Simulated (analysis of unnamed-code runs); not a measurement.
# N_O in Al₂O₃: formation energy and charge states

N on an O site (N_O) in Al₂O₃ (R3̄c), in a supercell of 80 atoms. The total energies were computed with PBEsol in Quantum ESPRESSO. Formation energies are given with chemical potentials of the pure elements. For O that is the O-rich limit. Other conditions shift all charge states alike, by an amount that depends on the compounds of N too. Each straight piece belongs to one charge state, whose charge is the slope; dots mark the transition levels.

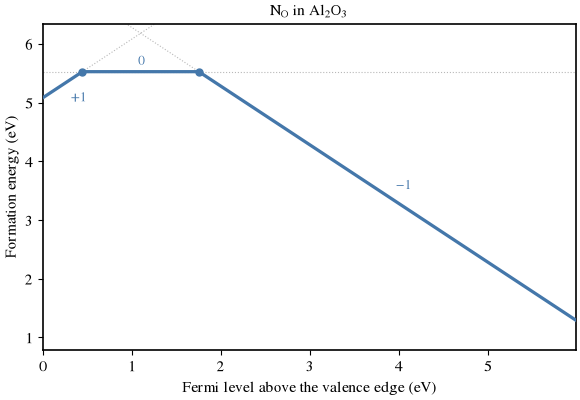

**Which charge state is the lowest with the Fermi level 3.6 eV above the valence edge, and what does the defect cost there?** −1, at 3.68 eV.

**Where is the level ε(0/−1)?** 1.75 eV above the valence edge, which is 4.23 eV below the conduction edge.

**Does it act as a donor or an acceptor when the Fermi level is in the middle of the gap?** As an acceptor: it is negatively charged.

Charge states from +1 to −1 were run. Charged states carry corrections for the periodic images and the potential's zero, of up to 0.23 eV. The gap of 5.99 eV is that of PBEsol, which is as a rule too small; with a hybrid functional levels can move by an eV or more too. N is taken from the pure element. If one of its compounds is more stable under these conditions, the defect costs more, by the same amount in every charge state.

Wall times in the study that this comes from, which may hold more runs than are used here (Quantum ESPRESSO's pw.x and pp.x, relaxation of atoms and post-processing, Al32NO47, 80 atoms), all on 4 MPI ranks of Arm Neoverse V1, shared host:

| level | charge | cutoff | wall time |
| --- | --- | --- | --- |
| PBEsol | -1 | 367.4 eV | 5.9 min |
| PBEsol | +1 | 367.4 eV | 14 min |
| PBEsol, spin-polarised | +1 | 367.4 eV | 16 min |
| PBEsol, spin-polarised | 0 | 367.4 eV | 15 min |
| PBEsol | -1 | 544.2 eV | 3.5 min |
| PBEsol | +1 | 544.2 eV | 4.3 min |
| PBEsol, spin-polarised | +1 | 544.2 eV | 7.4 min |
| PBEsol, spin-polarised | 0 | 544.2 eV | 4.8 min |
